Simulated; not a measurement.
# GaN: how the gap follows the volume

GaN, cubic, space group F4̄3m (No. 216); a = 4.498 Å. The volume was set and the cell shape and atoms relaxed; bands by the unnamed code with r²SCAN and spin–orbit coupling. The gap is that between the band edges, searched over the whole zone.

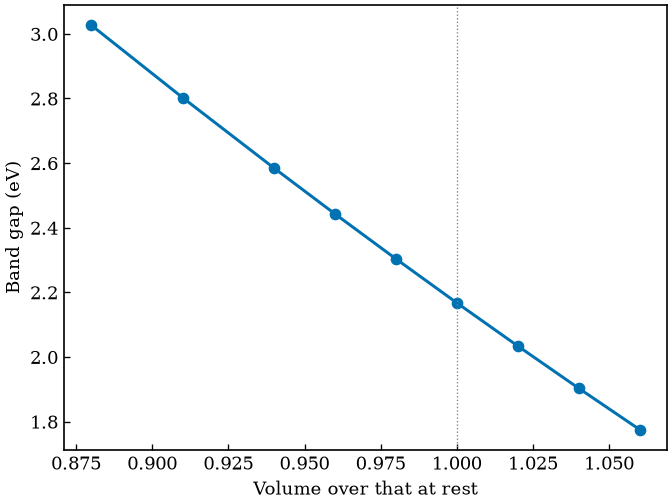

Around the cell at rest the gap narrows as the crystal expands: dE_g/d(ln V) is −6.7 eV, or 34 meV/GPa. The gap is direct, at Γ, at every volume shown. The gap itself is probably too small, as r²SCAN gaps mostly are. GaN usually takes another structure.

Values given without a source come from calculations.

Wall times in the study that this comes from, which may hold more runs than are used here (unnamed code, r2SCAN, spin-orbit, GaN, 2 atoms, k-mesh 8×8×8, cutoff 600 eV), all on 4 threads of Intel Xeon at 2.50GHz (Skylake/Cascade Lake), shared host:

| run | dense mesh | runs | wall time |
| --- | --- | --- | --- |
| SCF | – | 10 | 9.4 to 19 s each |
| cell relaxation | – | 2 | 36 to 62 s each |
| SCF, dense-mesh levels and bands, from a saved state | 16×16×16 | 9 | 26 to 35 s each |
| SCF and states at listed k-points, from a saved state | – | 9 | 19 to 27 s each |

Each time is that of one step. Some steps read the files of earlier runs, which need not all be listed here.
